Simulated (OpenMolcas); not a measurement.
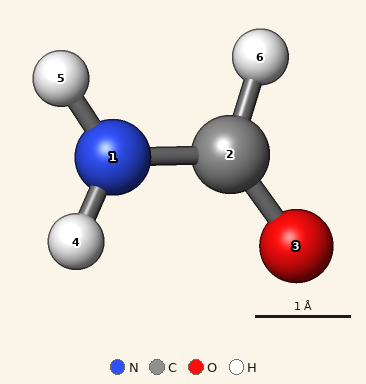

Figure 1. The structure as given in the input (ball-and-stick view, seen at an oblique angle; atoms are numbered from 1 in the order of the input). Bond lengths as drawn: C–H 1.11 Å, C–N 1.35 Å, C–O 1.20 Å and H–N 1.00 to 1.01 Å.

## CH3NO: single-point calculation

- system: CH3NO
- method: SVWN/ANO-R1, RKS, sfX2C (OpenMolcas 26.06)

The geometry comes from this level: GFN2-xTB.

Input file:
```
>>> EXPORT MOLCAS_PRINT=2

&gateway
  coord
  6
  angstrom
  N        0.140510      -0.586870      -0.326520
  C       -0.135230       0.562550       0.318540
  O       -1.228030       0.896520       0.689270
  H       -0.613950      -1.223830      -0.527750
  H        1.066620      -0.826660      -0.629790
  H        0.770090       1.178290       0.476260
  basis=ANO-R1
  group=NoSym

&seward

&scf
  ksdft=SVWN
  thresholds=0.0001 0.1 0.1 1
  prorbitals=0
```

Hardware: 1 thread of Arm Neoverse V1, 24 GiB of memory available, shared host.

Command:
```bash
export MOLCAS_MEM=1860
pymolcas job.input > job.log
```

What the program printed:
```
--- Start Module: gateway ---

                                              &GATEWAY

                       available to each process: 1.9 GB of memory, 1 thread

++    Symmetry information:
      ---------------------

                    Character Table for C1

                             E
                    a        1  x, y, xy, Rz, z, xz, Ry, yz, Rx, I
--

++    Basis set information:
      ----------------------

      Basis set label: N.ANO-R...3S2P1D.

      Electronic valence basis set:
      ------------------
      Associated Effective Charge   7.000000 au
      Associated Actual Charge      7.000000 au
      Nuclear Model: Finite nucleus - Gaussian distribution
        Gaussian exponent, Xi/bohr**(-2):  6.28656E+08

      Shell  nPrim  nBasis  Cartesian Spherical Contaminant
         s      13       3        X
         p       8       2        X
         d       4       1                 X

      Basis set label: C.ANO-R...3S2P1D.

      Electronic valence basis set:
      ------------------
      Associated Effective Charge   6.000000 au
      Associated Actual Charge      6.000000 au
      Nuclear Model: Finite nucleus - Gaussian distribution
        Gaussian exponent, Xi/bohr**(-2):  6.80775E+08

      Shell  nPrim  nBasis  Cartesian Spherical Contaminant
         s      12       3        X
         p       7       2        X
         d       3       1                 X

      Basis set label: O.ANO-R...3S2P1D.

      Electronic valence basis set:
      ------------------
      Associated Effective Charge   8.000000 au
      Associated Actual Charge      8.000000 au
      Nuclear Model: Finite nucleus - Gaussian distribution
        Gaussian exponent, Xi/bohr**(-2):  5.86314E+08

      Shell  nPrim  nBasis  Cartesian Spherical Contaminant
         s      13       3        X
         p       8       2        X
         d       4       1                 X

      Basis set label: H.ANO-R...2S1P.

      Electronic valence basis set:
      ------------------
      Associated Effective Charge   1.000000 au
      Associated Actual Charge      1.000000 au
      Nuclear Model: Finite nucleus - Gaussian distribution
        Gaussian exponent, Xi/bohr**(-2):  2.12482E+09

      Shell  nPrim  nBasis  Cartesian Spherical Contaminant
         s       7       2        X
         p       4       1        X
--

++    Molecular structure info:
      -------------------------

                    ************************************************
                    **** Cartesian Coordinates / bohr, angstrom ****
                    ************************************************

     Center  Label                x              y              z                     x              y              z
        1      N1               0.265525      -1.109024      -0.617033              0.140510      -0.586870      -0.326520
        2      C2              -0.255548       1.063065       0.601953             -0.135230       0.562550       0.318540
        3      O3              -2.320640       1.694177       1.302532             -1.228030       0.896520       0.689270
        4      H4              -1.160197      -2.312704      -0.997303             -0.613950      -1.223830      -0.527750
        5      H5               2.015620      -1.562161      -1.190131              1.066620      -0.826660      -0.629790
        6      H6               1.455259       2.226645       0.900001              0.770090       1.178290       0.476260

                    ***************************************
                    *    InterNuclear Distances / bohr    *
                    ***************************************

               1 N1            2 C2            3 O3            4 H4            5 H5            6 H6
    1 N1       0.000000
    2 C2       2.544684        0.000000
    3 O3       4.269768        2.270181        0.000000
    4 H4       1.904242        3.843414        4.763503        0.000000
    5 H5       1.896471        3.906607        5.968271        3.268992        0.000000
    6 H6       3.852732        2.090361        3.834445        5.571899        4.363222        0.000000

                    *******************************************
                    *    InterNuclear Distances / angstrom    *
                    *******************************************

               1 N1            2 C2            3 O3            4 H4            5 H5            6 H6
    1 N1       0.000000
    2 C2       1.346589        0.000000
    3 O3       2.259464        1.201328        0.000000
    4 H4       1.007681        2.033847        2.520737        0.000000
    5 H5       1.003569        2.067288        3.158273        1.729876        0.000000
    6 H6       2.038778        1.106172        2.029101        2.948522        2.308918        0.000000

                    **************************************
                    *    Valence Bond Angles / degree    *
                    **************************************
                          Atom centers                 Phi
                      2 C2       1 N1       4 H4       118.81
                      2 C2       1 N1       5 H5       122.53
                      4 H4       1 N1       5 H5       118.66
                      1 N1       2 C2       3 O3       124.85
                      1 N1       2 C2       6 H6       112.08
                      3 O3       2 C2       6 H6       123.08

           ***************************************************************
           *              Valence Dihedral Angles / degree               *
           ***************************************************************
                    Atom centers                       Phi1     Phi2     Theta
           4 H4       1 N1       2 C2       6 H6        118.81   112.08  -179.68
           5 H5       1 N1       2 C2       6 H6        122.53   112.08    -0.82
           3 O3       2 C2       1 N1       4 H4        124.85   118.81     0.45
           3 O3       2 C2       1 N1       5 H5        124.85   122.53   179.32
--

            Nuclear Potential Energy             71.73618150 au

--- Stop Module: gateway /rc=_RC_ALL_IS_WELL_ ---

--- Start Module: seward ---

                                              &SEWARD

                       available to each process: 1.9 GB of memory, 1 thread

               SEWARD will generate:
                  Multipole Moment integrals up to order  2
                  Kinetic Energy integrals
                  Nuclear Attraction integrals (finite nuclei - Gaussian type)
                  One-Electron Hamiltonian integrals
                  Velocity integrals
                  Relativistic X2C integrals
                  Orbital angular momentum around ( -0.7583   0.5034   0.4025 )
                  Velocity quadrupole around ( -0.7583   0.5034   0.4025 )
                  Atomic mean-field integrals
                  Two-Electron Repulsion integrals

                   Integrals are discarded if absolute value <: 1.00E-14
                   Integral cutoff threshold is set to       <: 1.00E-16

            Nuclear Potential Energy             71.73618150 au

      Basis set specifications :
      Symmetry species         a
      Basis functions           57

--- Stop Module: seward /rc=_RC_ALL_IS_WELL_ ---
--- Module seward spent 2 seconds ---

--- Start Module: scf ---

                                                &SCF

                       available to each process: 1.9 GB of memory, 1 thread

 ###############################################################################
 ###     Minimized-density-differences option turned off!                    ###
 ###############################################################################
++    Input section:
      --------------

      Header of the integral files:

      Cartesian coordinates in angstrom:
      -----------------------------------------------------
      No.  Label        X            Y            Z
      -----------------------------------------------------
       1   N1         0.14051000  -0.58687000  -0.32652000
       2   C2        -0.13523000   0.56255000   0.31854000
       3   O3        -1.22803000   0.89652000   0.68927000
       4   H4        -0.61395000  -1.22383000  -0.52775000
       5   H5         1.06662000  -0.82666000  -0.62979000
       6   H6         0.77009000   1.17829000   0.47626000
      -----------------------------------------------------
      Nuclear repulsion energy =   71.73618150
--

++    Orbital specifications:
      -----------------------

      Symmetry species               1
                                     a
      Frozen orbitals                0
      Occupied orbitals             12
      Secondary orbitals            45
      Deleted orbitals               0
      Total number of orbitals      57
      Number of basis functions     57
--

      Molecular charge                           0.000

      Numerical integration parameters
      --------------------------------
      Radial quadrature type:                         MHL
      Size of radial grid:                            75
      Lebedev angular grid:                           29
      Angular grid pruned with the crowding factor:  3.00E+00
                                 and fading factor:  6.00E+00
      Screening threshold for integral computation:   1.00E-11
      Radial quadrature accuracy:                     1.00E-25
      Maximum batch size:                             128
      AO values are stored on disk
      The same grid will be used for all iterations.

      DFT functional specifications
      -----------------------------
      Using Libxc version: 6.2.2
      Please cite the following reference:
      S. Lehtola, C. Steigemann, M. J.T. Oliveira, and M. A.L. Marques.,  SoftwareX 7, 1–5 (2018) doi:10.1016/j.softx.2017.11.002

      * Slater exchange
        - P. A. M. Dirac.,  Math. Proc. Cambridge Philos. Soc. 26, 376 (1930) doi:10.1017/S0305004100016108
        - F. Bloch.,  Z. Phys. 57, 545 (1929) doi:10.1007/BF01340281
      * Vosko, Wilk & Nusair (VWN5_RPA)

++    Optimization specifications:
      ----------------------------

      SCF Algorithm: Conventional
      D(i)-D(i-1) density differences are used
      Number of density matrices in core                 5
      Maximum number of NDDO SCF iterations            400
      Maximum number of HF SCF iterations              400
      Threshold for SCF energy change             1.00E-04
      Threshold for density matrix                1.00E-01
      Threshold for Fock matrix                   1.00E-01
      Threshold for linear dependence             1.00E-09
      Threshold at which DIIS is turned on        1.50E-01
      Maximum depth in the DIIS procedure                5
      Maximum depth in the BFGS Hessian update          30
      Threshold at which QNR/C2DIIS is turned on  7.50E-02
      Threshold for Norm(delta) (QNR/C2DIIS)      1.00E+00
      All orbitals punched on: SCFORB
--

      Input vectors read from INPORB
      Orbital file label: *Guess orbitals

++ Convergence information
                                   SVWN       iterations: Energy and convergence statistics

Iter     Tot. SVWN       One-elec.       Two-elec.     Energy      Max Dij or  Max Fij      DNorm      TNorm      AccCon     Time
         Energy          Energy          Energy        Change      Delta Norm                                                in Sec.
   1  -168.686670611  -392.118495372   151.695643266   0.00E+00    7.72E-01*   1.91E-01*    6.61E+00   8.68E+01   None         0.
   2  -167.059502388  -393.660606125   154.864922243   1.63E+00*   2.20E-01*   9.32E-02     4.26E+00   8.84E+01   EDIIS        0.
   3  -169.083047771  -396.119678975   155.300449709  -2.02E+00*   4.47E-01*   8.19E-02     1.58E+00   8.81E+01   EDIIS        0.
   4  -168.995014819  -392.390937156   151.659740842   8.80E-02*   5.96E-02    3.92E-02     1.49E+00   8.71E+01   EDIIS        0.
   5  -169.155105433  -393.847507041   152.956220113  -1.60E-01*   1.28E-01*   1.46E-02     2.97E-01   8.75E+01   c2DIIS       0.
   6  -169.147126050  -394.725399755   153.842092209   7.98E-03*   2.42E-02    1.41E-02     3.71E-01   8.78E+01   c2DIIS       0.
   7  -169.159376670  -394.620951994   153.725393829  -1.23E-02*   5.34E-02    9.38E-03     1.06E-01   8.77E+01   QNRc2DIIS    0.
   8  -169.155004319  -393.980371417   153.089185603   4.37E-03*   4.14E-02    2.63E-02     2.35E-01   8.76E+01   QNRc2DIIS    0.
   9  -169.159934992  -394.331936144   153.435819657  -4.93E-03*   5.78E-03    3.42E-03     1.81E-01   8.76E+01   QNRc2DIIS    0.
  10  -169.160040089  -394.401220658   153.504999073  -1.05E-04*   7.74E-04    4.07E-04     2.51E-02   8.76E+01   QNRc2DIIS    0.
  11  -169.160041791  -394.411024431   153.514801145  -1.70E-06    2.71E-04    9.48E-05     3.08E-03   8.76E+01   QNRc2DIIS    0.

       Convergence after  11 Iterations
--

 *****************************************************************************************************************************
 *                                             SCF/KS-DFT Program, Final results                                             *
 *                                                       Final Results                                                       *
 *****************************************************************************************************************************

::    Total KS-DFT energy                            -169.1600417911
      One-electron energy                            -394.4110244314
      Two-electron energy                             153.5148011450
      Nuclear repulsion energy                         71.7361814952
      Kinetic energy (interpolated)                   169.5761516517
      Virial theorem                                    0.9975461770
      Total spin, S(S+1)                                0.0000000000
      Total spin, S                                     0.0000000000
      Max non-diagonal density matrix element           0.0003809962
      Max non-diagonal Fock matrix element              0.0000726504

      No orbitals printed

++    Molecular charges:
      ------------------

      Mulliken charges per centre
      ---------------------------

                N1      C2      O3      H4      H5      H6
      Total    7.2585  5.8070  8.2512  0.8419  0.8330  1.0084

      N-E     -0.2585  0.1930 -0.2512  0.1581  0.1670 -0.0084

      Total electronic charge=   24.000000

      Total            charge=   -0.000000
--

++    Static properties:
      ------------------

      LoProp Charges per center

                   N1       C2       O3       H4       H5       H6
      Nuclear      7.0000   6.0000   8.0000   1.0000   1.0000   1.0000
      Electronic  -7.6137  -5.9846  -8.3238  -0.6436  -0.6395  -0.7947

      Total       -0.6137   0.0154  -0.3238   0.3564   0.3605   0.2053
--

++    Natural Bond Order analysis
      ---------------------------
      Based on LoProp computed density
      -------------------------------------------------------------------------------------
      Atom A       Atom B       Bond Order
        C2           H6             0.782
      -------------------------------------------------------------------------------------
      NBO located      1.563 electrons involved in    1 bonds.
      NBO located      0.972 non-bonded electrons on atom N1
      NBO located      0.986 non-bonded electrons on atom C2
      NBO located      0.998 non-bonded electrons on atom O3
      The remaining    9.578 electrons are to be considered as diffuse
--

++    Molecular properties:
      ---------------------

      Charge (e):
                      =   -0.0000
      Dipole Moment (debye):
      Origin of the operator (angstrom)=   -0.4013    0.2664    0.2130
                   X=  2.6365E+00               Y= -2.1710E+00               Z= -1.6309E+00           Total=  3.7847E+00
      Quadrupole Moment (debye*angstrom):
      Origin of the operator (angstrom)=   -0.4013    0.2664    0.2130
                  XX= -1.6772E+01              XY=  9.6112E-01              XZ=  1.3858E-01              YY= -1.5828E+01
                  YZ=  1.3113E+00              ZZ= -1.7932E+01
      In traceless form (debye*angstrom)
                  XX=  1.0782E-01              XY=  1.4417E+00              XZ=  2.0787E-01              YY=  1.5245E+00
                  YZ=  1.9670E+00              ZZ= -1.6323E+00
--

--- Stop Module: scf /rc=_RC_ALL_IS_WELL_ ---
--- Module scf spent 2 seconds ---

.##################.
.# Happy landing! #.
.##################.

    Timing: Wall=5.93 User=4.97 System=0.96
```

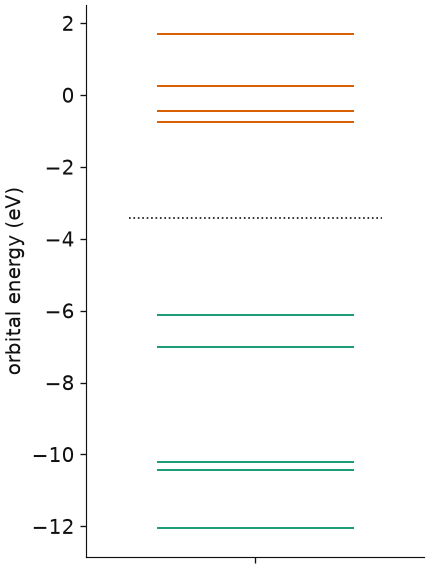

Figure 2. Orbital energies near the frontier; the dotted line parts filled from empty levels, and levels within 0.02 eV of each other stand side by side. Highest filled −6.11 eV, lowest empty −0.75 eV, 5.36 eV apart.

Results in brief:

| quantity | value |
| --- | --- |
| outcome | converged |
| total energy | −169.160042 hartree |
| basis functions | 57 |
| HOMO | −6.11 eV |
| LUMO | −0.75 eV |
| dipole moment | 3.78 debye |
| wall time | 6.3 s |
| peak memory | 0.4 GiB |

Remarks:

These settings are looser than, or depart from, a standard set-up, so the numbers are not reference values for this system.
